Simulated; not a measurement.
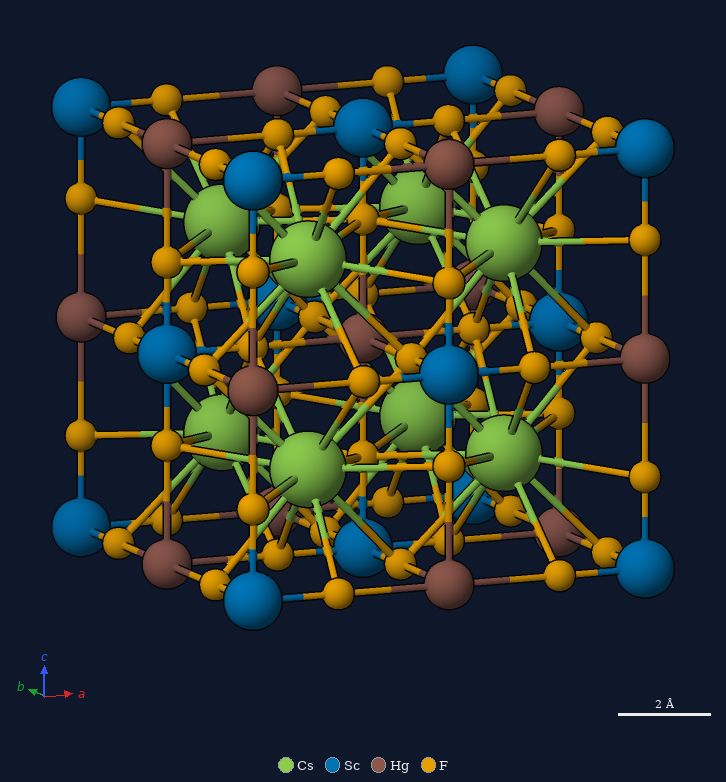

The structure as given in the input (ball-and-stick view of the cell 4 times as large as that of the calculation, set on its symmetry axes, seen slightly off an axis). An atom can appear more than once, as a periodic image.

**Run report: Cs$_{2}$ScHgF$_{6}$, single-point calculation**

System: Cs$_{2}$ScHgF$_{6}$ (10 atoms in the cell).
Method: DFT PBEsol, scalar-relativistic, plane waves, PAW, spin-polarised.

The structure derives from a Materials Project entry. Figures and captions count atoms from 1; the log counts them from 0 in places.

### The program's output
```
Warning: checkpoint.read: spin seed differs: saved c546335462f5…, current b9fddf4d088f…; the loaded state replaces the seed-built initial guess (but the starting_ns of a DFT+U solve that opens without the state's occupation matrices), so the run may converge into the producing seed's basin, or, where the symmetry group that follows from this deck's starting moments and starting_ns does not hold the saved magnetisation, lose that magnetisation at its first build. Where atoms have moved since the state was saved, this difference can also decide whether moments are moved with them. A self-consistent run of this deck without the state starts from its starting moments and, under a DFT+U term, its starting_ns
scf.n_extra_bands = 12 over 46 filled bands (N_el = 91.0): the run solves 58 bands
Engine: dft, aarch64-unknown-linux-gnu
Pseudopotentials: kind: paw
Pseudopotential: Cs, paw, valence charge 9, recommended cutoff 420 eV (normal), Cs.paw
Pseudopotential: Sc, paw, valence charge 11, recommended cutoff 420 eV (normal), Sc.paw
Pseudopotential: Hg, paw, valence charge 20, recommended cutoff 420 eV (normal), Hg.paw
Pseudopotential: F, paw, valence charge 7, recommended cutoff 420 eV (normal), F.paw
Functional definition: PBEsol
  exchange = pbesol_x
  correlation = pbesol_c
Crystal: 10 atoms, lattice volume = 206.245 Å³
Basis set: ecut = 500 eV, 5209 PW (Γ), exchange–correlation on 100×100×100 points (8 copies of the dense FFT grid, shifted against one another)
Bands: 58, of which v1, the nominal top of the filled ones, is band 46 counted from 1 (45 counted from 0)
Symmetry: 48 space group operations
Space group: Fm-3m (ITA 225), of the structure as read, at distance tolerance 5.9e-5 Å
Magnetic group: BNS 225.116 (UNI 1618), of the structure as read, at distance tolerance 5.9e-5 Å
k-points: 16 of 216
Non-local potential: Cs, projectors of the file, l = 0: 3, l = 1: 2, l = 2: 2, l = 3: 2
Non-local potential: Sc, projectors of the file, l = 0: 3, l = 1: 2, l = 2: 3, l = 3: 1
Non-local potential: Hg, projectors of the file, l = 0: 3, l = 1: 2, l = 2: 2, l = 3: 1
Non-local potential: F, projectors of the file, l = 0: 2, l = 1: 2, l = 2: 1
PAW form: soft (Blöchl's): semilocal exchange-correlation on the pseudo side does not see the compensation charge
PAW frozen core: Cs, regenerated for the run's functional, and the local potential with it (the file was generated under x = pbe(κ = 0.804, μ = 0.2195149727645171), c = pbe(β = 0.06672455060314922))
PAW frozen core: Sc, regenerated for the run's functional, and the local potential with it (the file was generated under x = pbe(κ = 0.804, μ = 0.2195149727645171), c = pbe(β = 0.06672455060314922))
PAW frozen core: Hg, regenerated for the run's functional, and the local potential with it (the file was generated under x = pbe(κ = 0.804, μ = 0.2195149727645171), c = pbe(β = 0.06672455060314922))
PAW frozen core: F, regenerated for the run's functional, and the local potential with it (the file was generated under x = pbe(κ = 0.804, μ = 0.2195149727645171), c = pbe(β = 0.06672455060314922))
PAW one-centre angular grid: Cs, 194 points (default); XC on 64 Gauss nodes
PAW one-centre angular grid: Sc, 590 points (default); XC on 64 Gauss nodes
PAW one-centre angular grid: Hg, 590 points (default); XC on 64 Gauss nodes
PAW one-centre angular grid: F, 110 points (default); XC on 64 Gauss nodes
Initial density: read from a saved state, or passed on in memory by an earlier SCF of this step, an earlier step, the calling program or the single point that the run made first
Stability of the state it starts from, as read at its close in the collinear treatment: not read negative (Ritz values of 1 − χ₀K, real part plus size of imaginary part, from 0.79 to 0.94, by its mixing steps under the symmetry group of the SCF that read it); its run was given moments
Starting moments: Σ|m| = 0.59 μB on 10 of 10 sites; this step starts from the density that it was given
Initial wavefunctions: pseudopotential atomic-orbital guess
Functional: x = pbesol(κ = 0.804, μ = 0.12345679012345678), c = pbesol(β = 0.046)
iter 1 solved again at ethr=3.13e-7 eV; its pass at ethr=3.10e-3 eV (dr2=2.85e-4 eV) is discarded
SCF iter   1: F=—  HF=-31765.443141 eV  |F-HF|=—  |Δ(HF+E_count)|=         —  Δρ=7.36e-7 (↑7.36e-7 ↓5.32e-7)  dr2=4.72e-9  dr2_m=1.50e-10  M=0.985 μB ∫|m|=1.026 μB  β_m=0.30  ethr=3.13e-7  ⟨swp⟩=3.0  Hψ=12051  notcnv=0
eigensolver tolerance schedule: the retry pair's looser diagonalisation over-reported the residual by 60428.98 of it (diagonalisation noise at an unbounded share of the residual, at the tolerance the schedule requests for it); recorded, not acted on — ethr = c·dr2/N_el stays at c = 1.0e-1
preconditioner: auto → Resta (q_TF=auto, 2.380 Å⁻¹)  ε∞=3.7  [insulator: Δε(μ)=0.069 eV  Ē_g=13.625 eV  σ=0.050 eV  W_gap=0.57  n_scr=58 (ndim 8)  ℏωp=22.4 eV  f_vac=0.074  D(μ)=0.39/eV (n_scr^D=0)  ε∞_Penn≈3.7]
spin=Collinear: Resta preconditioning applied to the charge; magnetization (m = ρ↑ − ρ↓) channel mixes plain (no charge-response kernel on spin).
SCF iter   2: F=—  HF=-31765.442985 eV  |F-HF|=—  |Δ(HF+E_count)|=   1.56e-4  Δρ=4.82e-7 (↑4.82e-7 ↓3.69e-7)  dr2=2.05e-9  dr2_m=7.73e-11  M=0.985 μB ∫|m|=1.026 μB  β_m=0.45  ethr=5.19e-12  ⟨swp⟩=7.8  Hψ=7831  notcnv=0
SCF iter   3: F=-31765.442985 eV  HF=-31765.442985 eV  |F-HF|=5.46e-10  |Δ(HF+E_count)|=  6.55e-10  Δρ=2.80e-7 (↑2.76e-7 ↓2.80e-7)  dr2=1.03e-9  dr2_m=3.19e-11  M=0.985 μB ∫|m|=1.026 μB  ethr=2.25e-12  ⟨swp⟩=1.0  Hψ=3859  notcnv=0
SCF 1 converged in 3 iterations: F = -31765.442985 eV  dr2 = 1.03e-9
  greatest PAW one-centre occupation: 1.000 electrons in one spin orbital (limit 2), on the Hg atom at site 3 (counted from 0), in its partial waves of l = 0
SCF converged after 3 iterations
Magnetization: 0.9852 μB (45.9926 up, 45.0074 down)
Absolute magnetization: 1.0254 μB (∫|ρ↑−ρ↓|, with the PAW one-centre terms)
Spin contamination: 0.0007 ħ² per cell (⟨S²⟩ above its minimum at these occupations)
Per-site moments (μB) at R_I (Å): [(0.0050205516023964, 1.3733971709953408), (0.00502055160239663, 1.373397170995341), (0.015627225418762998, 0.8434579047610865), (0.3068244561408514, 1.0909207181051634), (0.04383025280843583, 0.8434579047610865), (0.043830252808435936, 0.8434579047610865), (0.04383025280843593, 0.8434579047610865), (0.04383025280843603, 0.8434579047610865), (0.04383025280843594, 0.8434579047610865), (0.043830252808435846, 0.8434579047610865)]
Free energy (F): -31765.442985 eV
Harris-Foulkes:  -31765.442985 eV  (|F-HF|=5.46e-10)
Internal energy: -31765.442493 eV  (E = F + TS)
E sigma→0 (E₀):  -31765.442739 eV
Entropy (-TS):   -0.000492 eV (-0.049 meV/atom)
Fermi energy:    5.055193 eV
--- Per-component energies (eV) ---
  E_band       = -1009.703207
  E_kinetic    = 2381.572519
  E_local      = -9259.380715  (includes V_loc(G=0)·N_el)
  E_nonlocal   = 663.027614
  E_hartree    = 3725.440609
  E_xc         = -1139.062310
  E_vxc        = -1250.183631  (∫ρ·V_xc dr)
  E_paw        = -21859.963503  (= ΣΔE_a)
  E_vpaw       = -995.627628  (= ΣTr[D̂ρ^β])
  E_aug_tail   = 0.006457  (compensation charges beyond the density's cutoff)
  E_ewald      = -6278.083815
  E_core_change = 1.000652  (= ΣΔE_core)
  E_smearing   = -0.000492  (= −TS)
  E_closure    = 0.000000  (closes the sum)
  Σ components = -31765.442985   (vs F -31765.442985, Δ=0.00e0)
--- Forces (eV/Å), atoms counted from 1 ---
  atom   1  Cs     0.00000000     0.00000000     0.00000000
  atom   2  Cs    -0.00000000    -0.00000000     0.00000000
  atom   3  Sc    -0.00000000     0.00000000    -0.00000000
  atom   4  Hg     0.00000000     0.00000000    -0.00000000
  atom   5  F     -0.22129445    -0.00000000     0.00000000
  atom   6  F      0.00000000    -0.00000000    -0.22129445
  atom   7  F      0.22129445     0.00000000    -0.00000000
  atom   8  F      0.00000000    -0.22129445    -0.00000000
  atom   9  F     -0.00000000     0.22129445     0.00000000
  atom  10  F     -0.00000000     0.00000000     0.22129445
  max |Σ_I F_I| component: 1.11e-16 eV/Å
--- Band table (eV; the first three rows and the last of 32) ---
  k-point 0 ↑: bands = ["-108.2384", "-56.6779", "-56.6779", "-56.6779", "-43.3727", "-22.3231", "-22.3231", "-22.3231", "-17.1058", "-16.8826", "-16.8826", "-16.5487", "-16.5487", "-16.5487", "-15.1752", "-15.1679", "-2.4128", "-2.4128", "-2.4128", "-2.0509", "-2.0509", "-2.0509", "-0.7933", "-0.7933", "-0.4818", "-0.2340", "-0.2340", "-0.2340", "1.0360", "1.0360", "1.0360", "1.3178", "1.3178", "1.3178", "1.3817", "1.3817", "1.7834", "1.7834", "1.7834", "1.9413", "1.9413", "1.9413", "2.1955", "2.1955", "2.1955", "4.4997", "9.2207", "9.2207", "9.2207", "9.8556", "9.8556", "9.8556", "10.4215", "10.4215", "10.5367", "11.5999", "11.5999", "13.2039"]
  k-point 1 ↑: bands = ["-108.2384", "-56.6779", "-56.6779", "-56.6779", "-43.3727", "-22.3232", "-22.3231", "-22.3231", "-17.0936", "-16.8837", "-16.8837", "-16.5582", "-16.5478", "-16.5478", "-15.1784", "-15.1712", "-2.3756", "-2.3756", "-2.3339", "-2.0598", "-2.0598", "-2.0352", "-0.7560", "-0.7560", "-0.3890", "-0.2570", "-0.2402", "-0.2402", "0.8266", "0.8266", "0.9119", "1.2176", "1.2585", "1.2585", "1.4944", "1.4944", "1.7961", "1.7961", "1.7971", "1.8191", "2.0076", "2.0076", "2.1774", "2.1774", "2.1806", "4.6574", "9.1811", "9.2139", "9.2139", "9.7305", "9.8888", "9.8888", "10.6514", "10.6514", "11.1305", "11.6336", "11.6336", "12.8027"]
  k-point 2 ↑: bands = ["-108.2384", "-56.6779", "-56.6779", "-56.6779", "-43.3727", "-22.3235", "-22.3231", "-22.3231", "-17.0677", "-16.8858", "-16.8858", "-16.5788", "-16.5459", "-16.5459", "-15.1841", "-15.1787", "-2.2817", "-2.2817", "-2.1579", "-2.0958", "-2.0958", "-1.9996", "-0.6685", "-0.6685", "-0.3157", "-0.2533", "-0.2533", "-0.1354", "0.5415", "0.5415", "0.6019", "0.9804", "1.1535", "1.1535", "1.5584", "1.5584", "1.6376", "1.8199", "1.8199", "1.8283", "2.1152", "2.1152", "2.1469", "2.1704", "2.1704", "4.9273", "9.1596", "9.1951", "9.1951", "9.8040", "9.9839", "9.9839", "11.2285", "11.2285", "11.7480", "11.7480", "11.9616", "12.4217"]
  k-point 15 ↓: bands = ["-108.2161", "-56.6354", "-56.6354", "-56.6354", "-43.3514", "-22.2982", "-22.2981", "-22.2981", "-16.9649", "-16.8248", "-16.8050", "-16.4883", "-16.4794", "-16.4783", "-15.1868", "-15.1824", "-2.2350", "-2.1669", "-2.1636", "-2.0359", "-1.9397", "-1.8782", "-0.6315", "-0.5245", "-0.1301", "-0.0695", "-0.0455", "-0.0172", "0.6705", "0.9169", "0.9635", "1.0758", "1.1599", "1.2201", "1.5044", "1.5500", "1.6889", "1.7837", "1.8473", "1.8481", "1.8533", "2.1009", "2.1944", "2.2014", "2.2085", "5.2194", "9.2672", "9.2927", "9.3213", "10.1656", "10.6798", "10.7445", "11.3770", "11.5925", "11.6770", "11.7099", "11.9900", "12.6658"]
--- Löwdin populations: 10 sites ---
  site symbol       q [e]    m [muB]
     0     Cs      8.1679     0.0241
     1     Cs      8.1679     0.0241
     2     Sc      9.6625     0.0300
     3     Hg     19.1354     0.6602
     4      F      7.5898     0.0402
     5      F      7.5898     0.0402
     6      F      7.5898     0.0402
     7      F      7.5898     0.0402
     8      F      7.5898     0.0402
     9      F      7.5898     0.0402
  spilling = 0.003603 (of n_electrons = 91.000000)
--- Band densities, each state counted as filled ---
  window                                       electrons  max residual (eV)  cut levels
  e_range: [-0.25, 0.25]             0.722222 + 0.444444             7.3e-5           0
  e_range: [-1.2, 0]                 1.000000 + 0.004630             1.6e-6           0
  e_range: [0, 1.2]                  0.000000 + 0.995370             1.4e-4           0
  e_range: [-0.59, 0.48]             1.000000 + 1.000000             1.4e-4           0
  e_range: [-5.92, -2.68]          23.000000 + 23.000000             2.5e-6           0
  e_range: [-7.5, -6.87]             6.000000 + 6.000000             1.2e-6           0
  e_range: [-20.28, -20.19]          2.000000 + 2.000000             1.8e-6           0
```

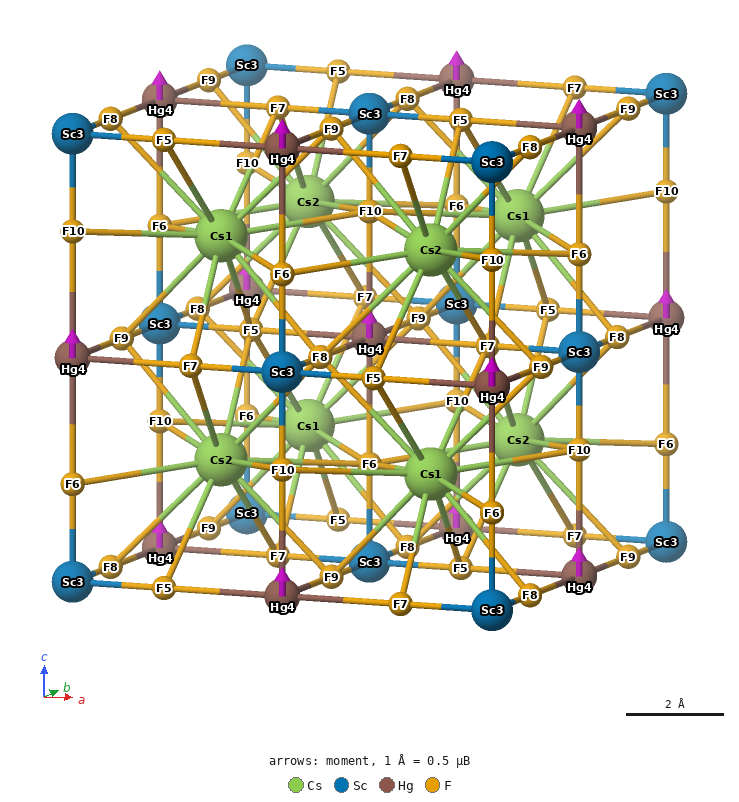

Magnetic moments of the sites as pink arrows (ball-and-stick view of the cell 4 times as large as that of the calculation, set on its symmetry axes, seen slightly off an axis; atoms are numbered from 1 in the order of the input); small moments hardly show. The run is collinear, so the axis drawn is arbitrary. Site moments: Hg4 (0.31 μB). They are counted near the atoms and needn't add up to the moment of the cell.

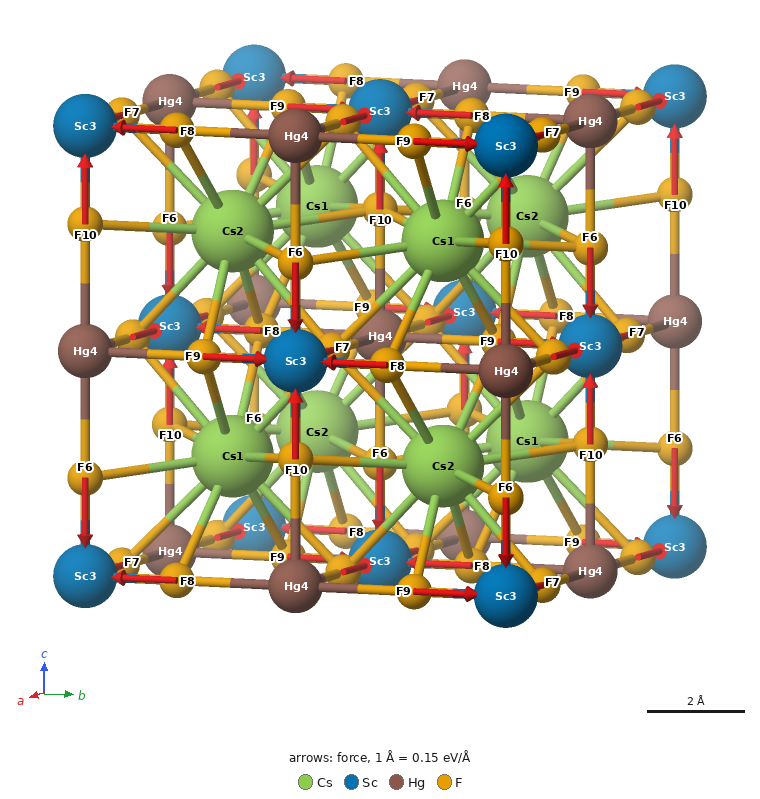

Forces on the atoms as red arrows (ball-and-stick view of the cell 4 times as large as that of the calculation, set on its symmetry axes, seen slightly off an axis; atoms are numbered from 1 in the order of the input). The largest act on all 6 F atoms (0.22 eV/Å). The geometry is not a stationary point of this energy.

The run was set up as follows.

### Input file
```yaml
crystal:
  lattice:
    - [0.0, 4.6894027221, 4.6894027221]
    - [4.6894027221, 0.0, 4.6894027221]
    - [4.6894027221, 4.6894027221, 0.0]
  atoms:
    - { symbol: Cs, position: [0.75, 0.75, 0.75], spin: 0.01 }
    - { symbol: Cs, position: [0.25, 0.25, 0.25], spin: 0.01 }
    - { symbol: Sc, position: [0.0, 0.0, 0.0], spin: 0.02 }
    - { symbol: Hg, position: [0.5, 0.5, 0.5], spin: 0.31 }
    - { symbol: F, position: [0.78198221, 0.21801779, 0.21801779], spin: 0.04 }
    - { symbol: F, position: [0.21801779, 0.21801779, 0.78198221], spin: 0.04 }
    - { symbol: F, position: [0.21801779, 0.78198221, 0.78198221], spin: 0.04 }
    - { symbol: F, position: [0.21801779, 0.78198221, 0.21801779], spin: 0.04 }
    - { symbol: F, position: [0.78198221, 0.21801779, 0.78198221], spin: 0.04 }
    - { symbol: F, position: [0.78198221, 0.78198221, 0.21801779], spin: 0.04 }
magnetization:
  spin_polarized: true
basis:
  ecutwfc: 500
  fft_grid_basis: typed
kpoints:
  mp_grid: { grid: [6, 6, 6] }
hamiltonian:
  xc: pbesol
  pseudopotentials: { kind: paw }
scf:
  occupations: { method: gaussian, width: 0.05 }
  n_extra_bands: 12
output:
  forces: true
  stress: false
  eigenvalues: true
  bader: false
  write_density: false
  volumetric_format: npy
  populations: true
  band_densities:
    - { e_range: [-0.25, 0.25] }
    - { e_range: [-1.2, 0.0] }
    - { e_range: [0.0, 1.2] }
    - { e_range: [-0.59, 0.48] }
    - { e_range: [-5.92, -2.68] }
    - { e_range: [-7.5, -6.87] }
    - { e_range: [-20.28, -20.19] }
  dos:
    e_range: [-30, 8]
    de: 0.02
    method: { smearing: { sigma: 0.03, scheme: gaussian } }
    projected: { site_lists: { Cs: [Cs], F: [F], Hg: [Hg], Sc: [Sc] } }
checkpoint:
  read: start.run
  write: ck
  compress: false
  write_wavefunctions: false
  write_every: 100000
```

Launch command:
```bash
dft run input.yaml --threads 2 --pin off --max-ram 4096MiB --backend cpu --events-out ev --progress --plain --runs-dir out
```

### Summary

```csv
quantity,value
outcome,converged
space group (tolerance 0.01 Å),Fm-3m (225)
electrons treated,91
free energy,−31765.4430 eV
Fermi energy,5.055 eV
gap on the k-point mesh,none (metallic)
net moment of the cell,0.99 μB
integrated absolute moment,1.03 μB
largest force (length of the vector),0.221 eV/Å
hardware,"2 threads of Arm Neoverse N1, 98 GiB of memory available, shared host"
wall time,28 s (CPU time 54 s)
peak memory,0.8 GiB
```

The program warns: the state was not tested for a lower one. Spin–orbit coupling is left out, which matters for Hg.
